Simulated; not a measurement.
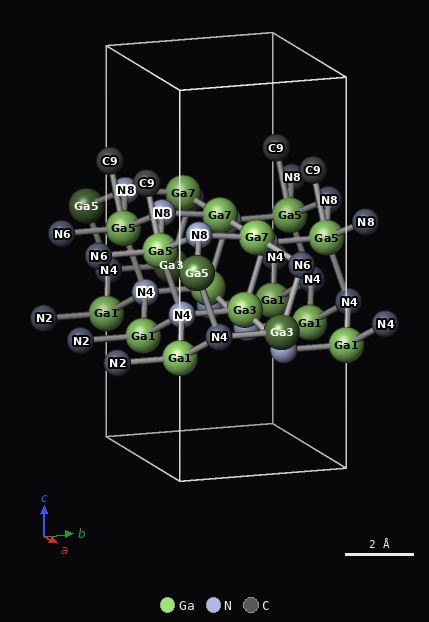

**Figure 1.** The starting structure (ball-and-stick view of the 2 × 1 repeat of the cell, with the vacuum cut short, seen slightly off an axis; neighbours outside the cell are drawn fainter; atoms are numbered from 1 in the order of the input).

Geometry relaxation of Ga4CN4 (part 1 of 3)

Ga4CN4 (slab, 9 atoms in the cell), computed with DFT PBE, scalar-relativistic, plane waves, PAW, PAW set soft_1, spin-polarised.

The structure derives from an entry of the Crystallography Open Database. The input holds or restrains some coordinates. Figures and captions count atoms from 1; the log counts them from 0 in places.

Log
```
Engine: dft, x86_64-unknown-linux-gnu
Pseudopotentials: kind: paw
Pseudopotential: Ga, paw, valence charge 13, recommended cutoff 420 eV (normal), [file]
Pseudopotential: N, paw, valence charge 5, recommended cutoff 420 eV (normal), [file]
Pseudopotential: C, paw, valence charge 4, recommended cutoff 420 eV (normal), [file]
Functional definition: PBE
  parameter kappa = 0.804
  parameter beta = 0.06672455060314922
  exchange = pbe_x(kappa = kappa, mu = beta*pi^2/3)
  correlation = pbe_c(beta = beta)
Crystal: 9 atoms, lattice volume = 323.887 Å³
Basis set: ecut = 420 eV, 6387 PW (Γ), exchange–correlation on 48×72×270 points (8 copies of the dense FFT grid, shifted against one another)
Bands: 48, of which v1, the nominal top of the filled ones, is band 38 counted from 1 (37 counted from 0)
Symmetry: 1 space group operations
k-points: 21 of 40 (time reversal used)
Non-local potential: Ga, projectors of the file, l = 0: 2, l = 1: 2, l = 2: 3, l = 3: 1
Non-local potential: N, projectors of the file, l = 0: 2, l = 1: 2, l = 2: 1
Non-local potential: C, projectors of the file, l = 0: 2, l = 1: 2, l = 2: 1
PAW form: soft (Blöchl's): semilocal exchange-correlation on the pseudo side does not see the compensation charge
PAW one-centre angular grid: Ga, 590 points (default); XC on 64 Gauss nodes
PAW one-centre angular grid: N, 110 points (default); XC on 64 Gauss nodes
PAW one-centre angular grid: C, 110 points (default); XC on 64 Gauss nodes
Initial density: superposition of atomic densities (neutral atoms: chi_scale 0, normalization atom)
Starting moments: Σ|m| = 2 μB on 1 of 9 sites
Initial wavefunctions: pseudopotential atomic-orbital guess
Functional: x = pbe(κ = 0.804, μ = 0.2195149727645171), c = pbe(β = 0.06672455060314922)
SCF iter   1: F=—  HF=-16920.874640 eV  |F-HF|=—  |Δ(HF+E_count)|=         —  Δρ=4.61e-2 (↑4.61e-2 ↓4.37e-2)  dr2=3.26e1  dr2_m=1.68e-1  M=2.000 μB ∫|m|=2.059 μB  β_m=0.30  ethr=3.10e-3  p=-0.000 e·Å  D=-5.57e-6 V/Å  ΔV_dip=0.00 eV  dr2_dipole=1.10e-1  V_vac-E_F(+/−)=7.24/7.24 eV  ⟨swp⟩=6.9  Hψ=8661  notcnv=0  defer=5
efield: sawtooth ramp at fractional position 0.8155 (placed from the atoms, in the widest stretch of the axis that holds none; the zero of the levels goes with the place), width 0.0400; the density the first Hamiltonian is built on has a dipole p = -0.000 e·Å; the dipole correction subtracts the counter field D = -5.57e-6 V/Å, which shifts the + side's vacuum level by +0.00 eV against the − side's; the planar-averaged density in the ramp window peaks in size at 5.4e-6 e/Å³
preconditioner: auto → Resta (q_TF=auto, 2.143 Å⁻¹)  ε∞=2.5  [insulator: Δε(μ)=0.455 eV  Ē_g=14.640 eV  σ=0.050 eV  W_gap=1.00  n_scr=44 (ndim 8)  ℏωp=18.0 eV  f_vac=0.598  D(μ)=0.00/eV (n_scr^D=0)  ε∞_Penn≈2.5  vacuum switching on, ρ_ref=1.6e-2 e/Å³]
spin=Collinear: Resta preconditioning applied to the charge; magnetization (m = ρ↑ − ρ↓) channel mixes plain (no charge-response kernel on spin).
SCF iter   2: F=—  HF=-16913.134263 eV  |F-HF|=—  |Δ(HF+E_count)|=    7.74e0  Δρ=1.83e-2 (↑1.83e-2 ↓1.72e-2)  dr2=3.94e0  dr2_m=8.20e-2  M=1.974 μB ∫|m|=2.036 μB  β_m=0.30  ethr=3.10e-3  p=-0.105 e·Å  D=-5.85e-2 V/Å  ΔV_dip=1.12 eV  dr2_dipole=1.11e-2  V_vac-E_F(+/−)=6.56/5.44 eV  ⟨swp⟩=3.0  Hψ=4449  notcnv=0  defer=181  κ⁻¹=1.0e0(r=1)
preconditioner: auto → LDOS  [metal: Δε(μ)=0.018 eV  Ē_g=14.890 eV  σ=0.050 eV  W_gap=0.20  n_scr=44 (ndim 8)  ℏωp=18.0 eV  f_vac=0.602  D(μ)=1.36/eV (n_scr^D=4)]
spin=Collinear: LDOS preconditioning applied to the charge; magnetization (m = ρ↑ − ρ↓) channel mixes plain (no charge-response kernel on spin).
SCF iter   3: F=—  HF=-16912.401325 eV  |F-HF|=—  |Δ(HF+E_count)|=   7.33e-1  Δρ=1.07e-2 (↑1.01e-2 ↓1.07e-2)  dr2=6.67e-1  dr2_m=4.71e-2  M=1.950 μB ∫|m|=2.005 μB  β_m=0.30  ethr=3.10e-3  p=-0.135 e·Å  D=-7.53e-2 V/Å  ΔV_dip=1.45 eV  dr2_dipole=9.49e-5  V_vac-E_F(+/−)=6.02/4.57 eV  ⟨swp⟩=2.6  Hψ=3013  notcnv=0  defer=175  κ⁻¹=1.3e-2(r=2)
SCF iter   4: F=—  HF=-16912.380421 eV  |F-HF|=—  |Δ(HF+E_count)|=   2.09e-2  Δρ=4.24e-3 (↑4.22e-3 ↓4.24e-3)  dr2=1.00e-1  dr2_m=2.97e-2  M=1.953 μB ∫|m|=1.996 μB  β_m=0.30  ethr=8.78e-4  p=-0.115 e·Å  D=-6.40e-2 V/Å  ΔV_dip=1.23 eV  dr2_dipole=1.40e-2  V_vac-E_F(+/−)=5.71/4.48 eV  ⟨swp⟩=3.1  Hψ=3205  notcnv=0  defer=185  κ⁻¹=2.4e-3(r=3)
SCF iter   5: F=—  HF=-16912.402021 eV  |F-HF|=—  |Δ(HF+E_count)|=   2.16e-2  Δρ=3.02e-3 (↑2.99e-3 ↓3.02e-3)  dr2=4.88e-2  dr2_m=1.84e-2  M=1.951 μB ∫|m|=1.987 μB  β_m=0.30  ethr=1.32e-4  p=-0.117 e·Å  D=-6.56e-2 V/Å  ΔV_dip=1.26 eV  dr2_dipole=1.08e-2  V_vac-E_F(+/−)=5.62/4.36 eV  ⟨swp⟩=2.1  Hψ=2686  notcnv=0  defer=186  κ⁻¹=2.8e-4(r=4)
SCF iter   6: F=—  HF=-16912.415616 eV  |F-HF|=—  |Δ(HF+E_count)|=   1.36e-2  Δρ=2.12e-3 (↑2.12e-3 ↓2.02e-3)  dr2=1.15e-2  dr2_m=1.12e-2  M=1.950 μB ∫|m|=1.981 μB  β_m=0.30  ethr=6.42e-5  p=-0.124 e·Å  D=-6.93e-2 V/Å  ΔV_dip=1.33 eV  dr2_dipole=2.63e-3  V_vac-E_F(+/−)=5.56/4.23 eV  ⟨swp⟩=2.1  Hψ=2867  notcnv=0  defer=186  κ⁻¹=6.9e-5(r=5)
SCF iter   7: F=—  HF=-16912.422912 eV  |F-HF|=—  |Δ(HF+E_count)|=   7.30e-3  Δρ=1.64e-3 (↑1.53e-3 ↓1.64e-3)  dr2=1.77e-3  dr2_m=7.13e-3  M=1.950 μB ∫|m|=1.977 μB  β_m=0.30  ethr=1.51e-5  p=-0.130 e·Å  D=-7.26e-2 V/Å  ΔV_dip=1.39 eV  dr2_dipole=9.81e-5  V_vac-E_F(+/−)=5.52/4.13 eV  ⟨swp⟩=2.2  Hψ=2999  notcnv=0  defer=181  κ⁻¹=1.9e-5(r=6)
SCF iter   8: F=—  HF=-16912.427903 eV  |F-HF|=—  |Δ(HF+E_count)|=   4.99e-3  Δρ=1.27e-3 (↑1.25e-3 ↓1.27e-3)  dr2=1.98e-4  dr2_m=4.64e-3  M=1.949 μB ∫|m|=1.974 μB  β_m=0.30  ethr=2.32e-6  p=-0.130 e·Å  D=-7.29e-2 V/Å  ΔV_dip=1.40 eV  dr2_dipole=2.34e-6  V_vac-E_F(+/−)=5.52/4.12 eV  ⟨swp⟩=2.0  Hψ=3036  notcnv=0  defer=181  κ⁻¹=3.5e-6(r=7)
SCF iter   9: F=—  HF=-16912.431152 eV  |F-HF|=—  |Δ(HF+E_count)|=   3.25e-3  Δρ=1.01e-3 (↑1.01e-3 ↓9.97e-4)  dr2=2.37e-5  dr2_m=2.98e-3  M=1.949 μB ∫|m|=1.973 μB  β_m=1.20  ethr=2.61e-7  p=-0.130 e·Å  D=-7.26e-2 V/Å  ΔV_dip=1.39 eV  dr2_dipole=1.06e-6  V_vac-E_F(+/−)=5.52/4.13 eV  ⟨swp⟩=3.0  Hψ=3862  notcnv=0  defer=181
Mixer restart at iter 9: flushing history
spin-set hold released at iteration 9 (site moments contracting): the magnetisation degrees of freedom join the quasi-Newton model from the next iteration; the mixer history was flushed
SCF iter  10: F=—  HF=-16912.436319 eV  |F-HF|=—  |Δ(HF+E_count)|=   5.17e-3  Δρ=2.93e-4 (↑2.93e-4 ↓2.52e-4)  dr2=2.02e-4  dr2_m=2.00e-4  M=1.949 μB ∫|m|=1.971 μB  β_m=0.34  ethr=2.06e-8  p=-0.130 e·Å  D=-7.27e-2 V/Å  ΔV_dip=1.39 eV  dr2_dipole=3.37e-5  V_vac-E_F(+/−)=5.52/4.12 eV  ⟨swp⟩=18.5  Hψ=14851  notcnv=0
density mixer auto → msr1: a metal under ldos (density of states about μ 0.50 of a free-electron gas's, 44 screened modes)
SCF iter  11: F=—  HF=-16912.436552 eV  |F-HF|=—  |Δ(HF+E_count)|=   2.33e-4  Δρ=1.82e-4 (↑1.82e-4 ↓1.59e-4)  dr2=1.39e-4  dr2_m=7.35e-5  M=1.949 μB ∫|m|=1.970 μB  β_m=0.67  ethr=3.12e-8  p=-0.130 e·Å  D=-7.27e-2 V/Å  ΔV_dip=1.39 eV  dr2_dipole=2.90e-5  V_vac-E_F(+/−)=5.52/4.13 eV  ⟨swp⟩=3.0  Hψ=3727  notcnv=0
SCF iter  12: F=—  HF=-16912.436703 eV  |F-HF|=—  |Δ(HF+E_count)|=   1.51e-4  Δρ=5.95e-5 (↑3.59e-5 ↓5.95e-5)  dr2=1.03e-5  dr2_m=5.72e-6  M=1.950 μB ∫|m|=1.970 μB  β_m=0.71  ethr=3.12e-8  p=-0.130 e·Å  D=-7.25e-2 V/Å  ΔV_dip=1.39 eV  dr2_dipole=1.05e-6  V_vac-E_F(+/−)=5.52/4.13 eV  ⟨swp⟩=2.7  Hψ=3529  notcnv=0
SCF iter  13: F=—  HF=-16912.436711 eV  |F-HF|=—  |Δ(HF+E_count)|=   8.51e-6  Δρ=2.06e-5 (↑2.06e-5 ↓1.51e-5)  dr2=1.34e-6  dr2_m=7.17e-7  M=1.950 μB ∫|m|=1.969 μB  β_m=0.74  ethr=1.35e-8  p=-0.130 e·Å  D=-7.25e-2 V/Å  ΔV_dip=1.39 eV  dr2_dipole=8.82e-9  V_vac-E_F(+/−)=5.53/4.13 eV  ⟨swp⟩=10.0  Hψ=9025  notcnv=0
SCF iter  14: F=-16912.436713 eV  HF=-16912.436713 eV  |F-HF|=4.13e-8  |Δ(HF+E_count)|=   1.31e-6  Δρ=7.37e-6 (↑7.37e-6 ↓5.95e-6)  dr2=1.95e-7  dr2_m=9.96e-8  M=1.950 μB ∫|m|=1.969 μB  ethr=1.77e-9  p=-0.130 e·Å  D=-7.25e-2 V/Å  ΔV_dip=1.39 eV  dr2_dipole=2.13e-8  V_vac-E_F(+/−)=5.53/4.13 eV  ⟨swp⟩=7.2  Hψ=6970  notcnv=0
SCF 1 converged in 14 iterations: F = -16912.436713 eV  dr2 = 1.95e-7
  greatest PAW one-centre occupation: 0.996 electrons in one spin orbital (limit 2), on the Ga atom at site 4 (counted from 0), in its partial waves of l = 2
relax step   1: F+E_penalty+E_count = -16912.43671283 eV  Δ(F+E_penalty+E_count) = +0.000e0 eV  max|allowed force component| = 8.527e-1 eV/Å  Δτ_max = 0.0000 Å  (14 SCF iters, dr2 threshold 1.56e-5 eV, accepted)
Initial density: handed on by an earlier stage of this run
Starting moments: Σ|m| = 2 μB on 1 of 9 sites; this step starts from the density that it was given
Initial wavefunctions: those handed on with the density
iter 1 solved again at ethr=8.94e-6 eV; its pass at ethr=3.10e-3 eV (dr2=6.79e-3 eV) is discarded
SCF iter   1: F=—  HF=-16912.459309 eV  |F-HF|=—  |Δ(HF+E_count)|=         —  Δρ=1.20e-3 (↑1.20e-3 ↓7.84e-4)  dr2=6.75e-3  dr2_m=1.77e-3  M=1.950 μB ∫|m|=1.969 μB  β_m=1.20  ethr=8.94e-6  p=-0.130 e·Å  D=-7.25e-2 V/Å  ΔV_dip=1.39 eV  dr2_dipole=2.59e-4  V_vac-E_F(+/−)=5.52/4.13 eV  ⟨swp⟩=1.6  Hψ=5289  notcnv=0  defer=178
efield: sawtooth ramp at fractional position 0.8155 (handed on by an earlier solve), width 0.0400; the density the first Hamiltonian is built on has a dipole p = -0.130 e·Å; the dipole correction subtracts the counter field D = -7.25e-2 V/Å, which shifts the + side's vacuum level by +1.39 eV against the − side's; the planar-averaged density in the ramp window peaks in size at 5.5e-6 e/Å³
preconditioner: auto → Resta (q_TF=auto, 2.143 Å⁻¹)  ε∞=2.5  [insulator: Δε(μ)=0.068 eV  Ē_g=14.884 eV  σ=0.050 eV  W_gap=0.55  n_scr=44 (ndim 8)  ℏωp=18.0 eV  f_vac=0.615  D(μ)=1.15/eV (n_scr^D=4)  ε∞_Penn≈2.5  vacuum switching on, ρ_ref=1.6e-2 e/Å³]
spin=Collinear: Resta preconditioning applied to the charge; magnetization (m = ρ↑ − ρ↓) channel mixes plain (no charge-response kernel on spin).
SCF iter   2: F=—  HF=-16912.461594 eV  |F-HF|=—  |Δ(HF+E_count)|=   2.29e-3  Δρ=4.45e-4 (↑3.91e-4 ↓4.45e-4)  dr2=2.47e-3  dr2_m=1.44e-4  M=1.950 μB ∫|m|=1.970 μB  β_m=1.20  ethr=8.89e-6  p=-0.126 e·Å  D=-7.03e-2 V/Å  ΔV_dip=1.35 eV  dr2_dipole=9.26e-4  V_vac-E_F(+/−)=5.54/4.19 eV  ⟨swp⟩=2.0  Hψ=2651  notcnv=0  defer=178  κ⁻¹=1.0e0(r=1)
density mixer auto → broyden: gapped, with many states about μ (density of states about μ 0.49 of a free-electron gas's, 44 screened modes)
SCF iter   3: F=—  HF=-16912.461499 eV  |F-HF|=—  |Δ(HF+E_count)|=   9.58e-5  Δρ=3.05e-4 (↑2.68e-4 ↓3.05e-4)  dr2=6.15e-4  dr2_m=5.48e-6  M=1.950 μB ∫|m|=1.969 μB  β_m=1.20  ethr=3.24e-6  p=-0.131 e·Å  D=-7.33e-2 V/Å  ΔV_dip=1.41 eV  dr2_dipole=1.16e-5  V_vac-E_F(+/−)=5.56/4.15 eV  ⟨swp⟩=2.0  Hψ=2100  notcnv=0  defer=178  κ⁻¹=6.4e-2(r=2)
SCF iter   4: F=—  HF=-16912.461479 eV  |F-HF|=—  |Δ(HF+E_count)|=   1.99e-5  Δρ=1.75e-4 (↑1.74e-4 ↓1.75e-4)  dr2=2.02e-4  dr2_m=5.52e-7  M=1.950 μB ∫|m|=1.969 μB  β_m=1.20  ethr=8.09e-7  p=-0.132 e·Å  D=-7.40e-2 V/Å  ΔV_dip=1.42 eV  dr2_dipole=6.02e-6  V_vac-E_F(+/−)=5.57/4.15 eV  ⟨swp⟩=2.0  Hψ=2337  notcnv=0  defer=178  κ⁻¹=9.0e-3(r=3)
SCF iter   5: F=-16912.461492 eV  HF=-16912.461489 eV  |F-HF|=3.32e-6  |Δ(HF+E_count)|=   1.00e-5  Δρ=6.97e-5 (↑5.96e-5 ↓6.97e-5)  dr2=2.30e-5  dr2_m=4.82e-7  M=1.950 μB ∫|m|=1.969 μB  ethr=5.98e-8  p=-0.134 e·Å  D=-7.48e-2 V/Å  ΔV_dip=1.44 eV  dr2_dipole=8.47e-7  V_vac-E_F(+/−)=5.59/4.15 eV  ⟨swp⟩=11.0  Hψ=10423  notcnv=0
SCF 2 converged in 5 iterations: F = -16912.461492 eV  dr2 = 2.30e-5
relax step   2: F+E_penalty+E_count = -16912.46149195 eV  Δ(F+E_penalty+E_count) = -2.478e-2 eV  max|allowed force component| = 5.803e-1 eV/Å  Δτ_max = 0.0348 Å  (5 SCF iters, dr2 threshold 4.54e-5 eV, accepted)
```

A run of the PBE relaxation behind this (9 atoms in its input) needed 50 s of wall time on 4 threads of Intel Xeon Platinum 8488C (Sapphire Rapids), with a peak memory of 1 GiB. Launch command: `dft run input.yaml --threads 4 --pin off --max-ram 12288MiB --backend cpu --events-out ev --progress --plain --runs-dir out`. The host was shared, and the program was a development build.
